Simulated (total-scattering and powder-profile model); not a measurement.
# Ripples and resolution in the pair distribution function of TiSeS

TiSeS (space group P3m1, No. 156), a = 3.488 Å and c = 6.182 Å (computed by DFT). G(r) was computed from the structure for X-rays, with the data cut at Q = 12 and 30 Å⁻¹.

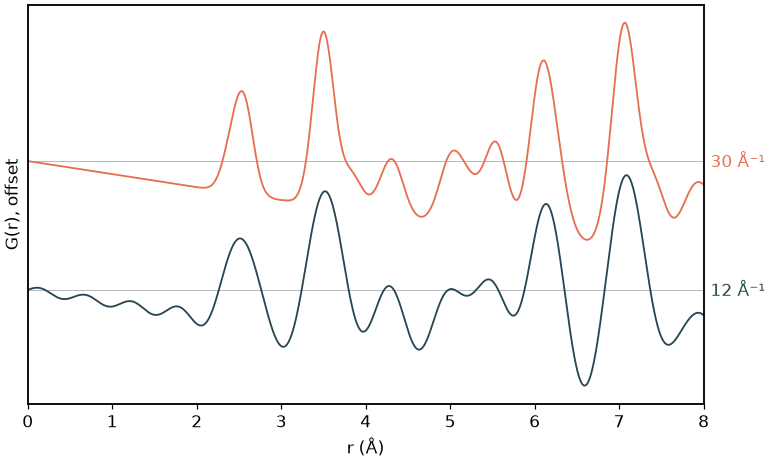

Two distances can be told apart only if they differ by about π/Q_max, which is 0.26 Å at 12 Å⁻¹ and 0.10 Å at 30 Å⁻¹. Thermal motion sets another limit: the pairs at the first distance alone give a peak about 0.26 Å wide, however far the data go. The cut also leaves ripples around every peak, with a period of about 2π/Q_max, 0.52 Å in the lowest curve. They are no distances, though they look like small peaks. The structure is taken as given: this run doesn't tell whether it is the form that the compound takes at room conditions.
